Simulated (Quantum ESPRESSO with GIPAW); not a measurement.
# ¹⁹F MAS NMR of BaF₂ from first principles

BaF₂ in the orthorhombic space group Pnma. Shieldings were computed by the GIPAW method with PBEsol in Quantum ESPRESSO, after the atoms had been relaxed in the given cell. Shifts (zero: CFCl₃) follow from the shieldings by a line fitted to 13 measured values of other solids, which scatter about it by 4.9 ppm. The spectrum is drawn from the tensors for spinning at 50 kHz in 14.1 T, with lines 2.0 ppm wide; couplings between nuclei are left out.

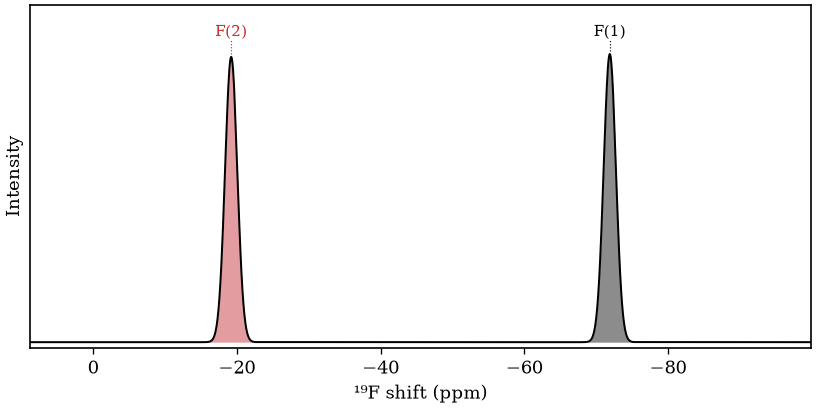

| site | neighbours | atoms in the computed cell | shift (ppm) |
| --- | --- | --- | --- |
| F(2) | four Ba at 2.61 to 2.64 Å | 4 | −19.2 |
| F(1) | five Ba at 2.68 to 3.09 Å | 4 | −71.9 |

Each line's area counts the atoms of its site, here 1 : 1 from left to right. F(1) is the most shielded site and therefore stands farthest to the right. Spinning sidebands, none over 2 % of the strongest line, lie outside the window. This is not the usual form of BaF₂, which has the space group Fm3̄m.

Wall times in the study that this comes from, which may hold more runs than are used here (PBEsol, BaF2, 12 atoms, k-mesh 3×5×3, cutoff 55 Ry), all on 4 MPI ranks of Arm Neoverse V2, shared host:

| program | run | wall time |
| --- | --- | --- |
| Quantum ESPRESSO's pw.x | SCF | 57 s |
| Quantum ESPRESSO's gipaw.x | NMR shieldings | 10 min |

Each time is that of one step. Some steps read the files of earlier runs, which need not all be listed here.

[This study's Quantum ESPRESSO runs used a patched development version (8.0dev).]
